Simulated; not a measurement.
# Geometry relaxation of SiH$_{3}$Cl

System: SiH$_{3}$Cl.
Method: RKS PBE0-D4/def2-TZVP.

Figures and captions count atoms from 1; the log counts them from 0 in places.

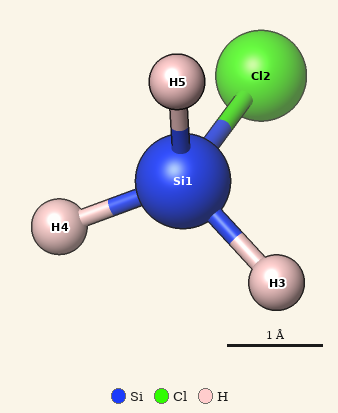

Fig. 1: The structure as given in the input (ball-and-stick view, seen at an oblique angle; atoms are numbered from 1 in the order of the input). Bond lengths as drawn: Cl–Si 2.17 Å and H–Si 1.47 Å.

### Input
```yaml
crystal:
  periodic: [false, false, false]
  atoms:
    - {symbol: Si, position_ang: [-0.112993, -0.094506, 0.755140]}
    - {symbol: Cl, position_ang: [0.771237, 0.866719, -0.976906]}
    - {symbol: H, position_ang: [0.356594, -1.488385, 0.670117]}
    - {symbol: H, position_ang: [-1.563540, 0.065697, 0.552236]}
    - {symbol: H, position_ang: [0.462944, 0.700806, 1.850699]}
basis:
  gaussian: {orbitals: def2-TZVP}
hamiltonian: {xc: pbe0, dispersion: d4}
relax: {f_tol: 0.005, max_steps: 200}
```

Hardware: 4 threads of Arm Neoverse V1, 23 GiB of memory available, shared host.

Launched with:
```bash
dft run in.yaml --threads 4 --pin off --events-out ev --progress --plain --max-ram 9574MiB
```

### Output
```
Functional definition: PBE0
  name "PBE0"
  cite "Adamo & Barone, J. Chem. Phys. 110, 6158 (1999) doi:10.1063/1.478522"
  cite "Perdew, Burke & Ernzerhof, Phys. Rev. Lett. 77, 3865 (1996) doi:10.1103/PhysRevLett.77.3865"
  parent pbe
  parameter a = 0.25
  parameter kappa = 0.804
  parameter beta = 0.06672455060314922
  exchange = (1 - a)*pbe_x(kappa = kappa, mu = beta*pi^2/3) + a*exact_x
  correlation = pbe_c(beta = beta)
668 factors; their error is unknown
mean field evaluation 1: about -20442.7983 eV, gradient 1.1e1 eV
mean field evaluation 2: about -20442.9642 eV, gradient 8.6e0 eV
mean field evaluation 4: about -20443.1050 eV, gradient 4.9e-1 eV
mean field evaluation 8: about -20443.1773 eV, gradient 5.1e-3 eV
mean field -20443.17731831 eV, -751.2729095648 hartree, gradient 6.4e-5 eV, S^2 0.000000; 0 other end points of the search recorded, 0 dependent functions left out
the calculation of the forces begins
reference -20443.17734528 eV, -751.2729105558 hartree; 17, 17 occupied and 75, 75 virtual orbitals, 668 factors
relax step   1: F+E_penalty+E_count = -20443.23932087 eV  Δ(F+E_penalty+E_count) = +0.000e0 eV  max|allowed force component| = 1.856e0 eV/Å  Δτ_max = 0.0000 Å  (21 SCF iters, accepted)
these checks for a lower state are left out or cut short: starts, cluster_reference, orbital_swaps, neighbouring_geometries, increment
668 factors; their error is unknown
mean field evaluation 16: about -20443.3013 eV, gradient 5.2e-5 eV
mean field -20443.30133822 eV, -751.2774672123 hartree, gradient 2.6e-5 eV, S^2 0.000000; 0 other end points of the search recorded, 0 dependent functions left out
the calculation of the forces begins
reference -20443.30136468 eV, -751.2774681848 hartree; 17, 17 occupied and 75, 75 virtual orbitals, 668 factors
relax step   2: F+E_penalty+E_count = -20443.36329031 eV  Δ(F+E_penalty+E_count) = -1.240e-1 eV  max|allowed force component| = 7.035e-1 eV/Å  Δτ_max = 0.1236 Å  (26 SCF iters, accepted)
these checks for a lower state are left out or cut short: starts, cluster_reference, orbital_swaps, neighbouring_geometries, increment
668 factors; their error is unknown
mean field -20443.33174434 eV, -751.2785846166 hartree, gradient 4.6e-5 eV, S^2 0.000000; 0 other end points of the search recorded, 0 dependent functions left out
the calculation of the forces begins
reference -20443.33177079 eV, -751.2785855886 hartree; 17, 17 occupied and 75, 75 virtual orbitals, 668 factors
relax step   3: F+E_penalty+E_count = -20443.39396000 eV  Δ(F+E_penalty+E_count) = -3.067e-2 eV  max|allowed force component| = 2.271e-1 eV/Å  Δτ_max = 0.0469 Å  (24 SCF iters, accepted)
these checks for a lower state are left out or cut short: starts, cluster_reference, orbital_swaps, neighbouring_geometries, increment
668 factors; their error is unknown
mean field -20443.33414663 eV, -751.2786728991 hartree, gradient 4.6e-5 eV, S^2 0.000000; 0 other end points of the search recorded, 0 dependent functions left out
the calculation of the forces begins
reference -20443.33417305 eV, -751.2786738699 hartree; 17, 17 occupied and 75, 75 virtual orbitals, 668 factors
relax step   4: F+E_penalty+E_count = -20443.39646459 eV  Δ(F+E_penalty+E_count) = -2.505e-3 eV  max|allowed force component| = 3.720e-2 eV/Å  Δτ_max = 0.0158 Å  (24 SCF iters, accepted)
these checks for a lower state are left out or cut short: starts, cluster_reference, orbital_swaps, neighbouring_geometries, increment
668 factors; their error is unknown
mean field evaluation 32: about -20443.3342 eV, gradient 1.9e-5 eV
mean field -20443.33419700 eV, -751.2786747500 hartree, gradient 8.8e-5 eV, S^2 0.000000; 0 other end points of the search recorded, 0 dependent functions left out
the calculation of the forces begins
reference -20443.33422342 eV, -751.2786757210 hartree; 17, 17 occupied and 75, 75 virtual orbitals, 668 factors
relax step   5: F+E_penalty+E_count = -20443.39651407 eV  Δ(F+E_penalty+E_count) = -4.947e-5 eV  max|allowed force component| = 8.119e-4 eV/Å  Δτ_max = 0.0018 Å  (18 SCF iters, accepted)
```

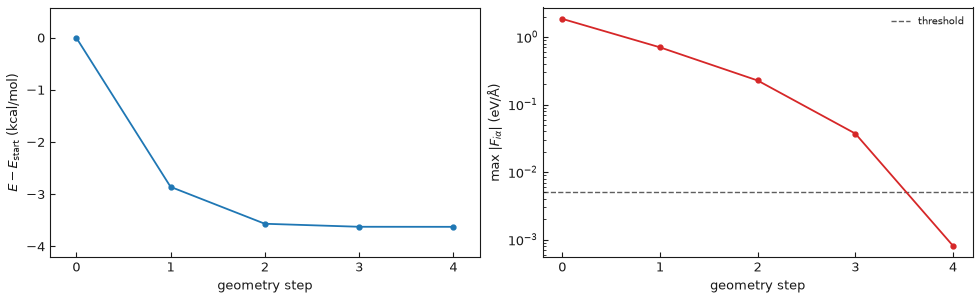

Fig. 2: Progress of the relaxation, step by step (the first geometry is step 0 here and step 1 in the log).

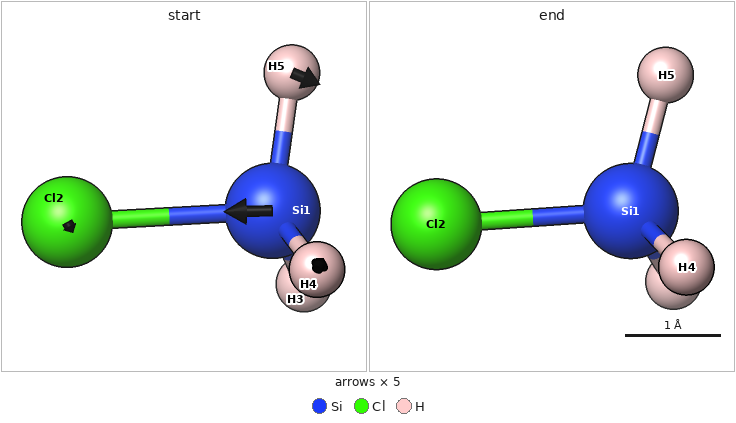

Fig. 3: Before (left) and after (right) the relaxation, at one scale (ball-and-stick view, seen on its broad side). The black arrows give the displacements, magnified 5 times. Si1 moves most after the best rigid fit: 0.10 Å. By element the largest moves are Si 0.10 Å, H 0.07 Å, Cl 0.03 Å. Among the contacts that change: Si1–Cl2 2.169 → 2.053 Å, Si1–H3 1.473 → 1.481 Å. Among the angles that change: Cl2–Si1–H5 101.3° → 108.5°, H3–Si1–H5 115.4° → 110.4°, Cl2–Si1–H3 104.1° → 108.5°. After 4 geometry steps the energy has fallen by 3.62 kcal/mol. The largest force component goes from 1.9 to 0.00081 eV/Å. (Atoms are counted from 1 in the order of the input.)

```
668 factors; their error is unknown
mean field -20443.33419700 eV, -751.2786747500 hartree, gradient 8.8e-5 eV, S^2 0.000000; 1 other end points of the search recorded, 0 dependent functions left out
the calculation of the forces begins
reference -20443.33422342 eV, -751.2786757210 hartree; 17, 17 occupied and 75, 75 virtual orbitals, 668 factors
Total energy: -20443.39654049 eV, -751.2809658312 hartree
Atom 0 at    -0.068653    -0.045710     0.673760 Å, force    -0.000709    -0.000812     0.000804 eV/Å
Atom 1 at     0.755344     0.846701    -0.981984 Å, force    -0.000011    -0.000010     0.000041 eV/Å
Atom 2 at     0.345490    -1.467184     0.697326 Å, force     0.000101     0.000485    -0.000282 eV/Å
Atom 3 at    -1.542674     0.060873     0.581253 Å, force     0.000475     0.000183    -0.000260 eV/Å
Atom 4 at     0.424735     0.655650     1.880931 Å, force     0.000144     0.000154    -0.000303 eV/Å
Dipole moment:    -0.105162    -0.113892     0.211335 e Å
```

### Trajectory as extended XYZ (Å, eV, eV/Å), 5 frames, from step=1 to step=5
```
5
Properties=species:S:1:pos:R:3:forces:R:3 step=1 energy=-20443.23932
Si   -0.1130   -0.0945    0.7551    0.9441   1.0301  -1.8563
Cl    0.7712    0.8667   -0.9769   -0.5827  -0.6420   1.0326
H     0.3566   -1.4884    0.6701   -0.0920  -0.1247   0.2415
H    -1.5635    0.0657    0.5522   -0.1190  -0.1023   0.2395
H     0.4629    0.7008    1.8507   -0.1504  -0.1611   0.3427
5
Properties=species:S:1:pos:R:3:forces:R:3 step=2 energy=-20443.36329
Si   -0.0597   -0.0357    0.6604    0.1177   0.1349  -0.1465
Cl    0.7752    0.8669   -1.0384   -0.3212  -0.3433   0.7035
H     0.3338   -1.4670    0.7174    0.0616   0.1032  -0.1356
H    -1.5416    0.0507    0.6022    0.0986   0.0737  -0.1335
H     0.4066    0.6354    1.9096    0.0433   0.0316  -0.2879
5
Properties=species:S:1:pos:R:3:forces:R:3 step=3 energy=-20443.39396
Si   -0.0677   -0.0447    0.6721    0.0602   0.0651  -0.1223
Cl    0.7617    0.8535   -0.9956   -0.1116  -0.1207   0.2271
H     0.3427   -1.4683    0.7026    0.0121   0.0268  -0.0318
H    -1.5435    0.0582    0.5867    0.0260   0.0156  -0.0309
H     0.4212    0.6516    1.8855    0.0133   0.0132  -0.0422
5
Properties=species:S:1:pos:R:3:forces:R:3 step=4 energy=-20443.39647
Si   -0.0679   -0.0449    0.6723   -0.0183  -0.0199   0.0372
Cl    0.7556    0.8470   -0.9826    0.0059   0.0064  -0.0116
H     0.3451   -1.4673    0.6981    0.0005   0.0115  -0.0064
H    -1.5428    0.0605    0.5820    0.0116   0.0026  -0.0058
H     0.4242    0.6551    1.8815    0.0004  -0.0006  -0.0134
5
Properties=species:S:1:pos:R:3:forces:R:3 step=5 energy=-20443.39651
Si   -0.0687   -0.0457    0.6738   -0.0007  -0.0008   0.0008
Cl    0.7553    0.8467   -0.9820    0.0000   0.0000   0.0000
H     0.3455   -1.4672    0.6973    0.0001   0.0005  -0.0003
H    -1.5427    0.0609    0.5813    0.0005   0.0002  -0.0003
H     0.4247    0.6556    1.8809    0.0001   0.0002  -0.0003
```

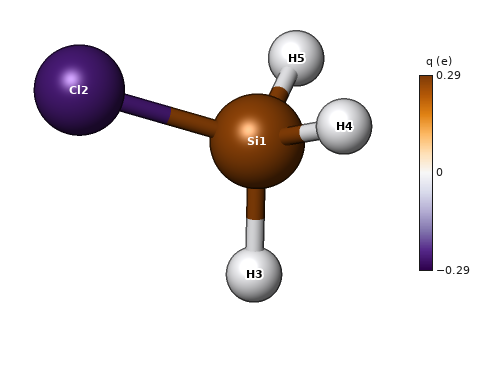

Fig. 4: Mulliken charges, as the colour of each atom (ball-and-stick view, seen at a tilt; atoms are numbered from 1 in the order of the input; Mulliken charges depend strongly on the basis). By element: Si +0.28, Cl −0.25 and H −0.01 e.

### Key numbers

| quantity | value |
| --- | --- |
| outcome | converged |
| total energy | −20443.3965 eV |
| mean-field energy | −20443.3342 eV |
| dispersion energy | −0.0623 eV |
| SCF solution under orbital rotations | stable |
| largest force (length of the vector) at the end | 0.001 eV/Å |
| dipole moment | 1.26 D |
| wall time | 3.1 s (CPU time 11 s) |
| peak memory | 0.44 GiB |
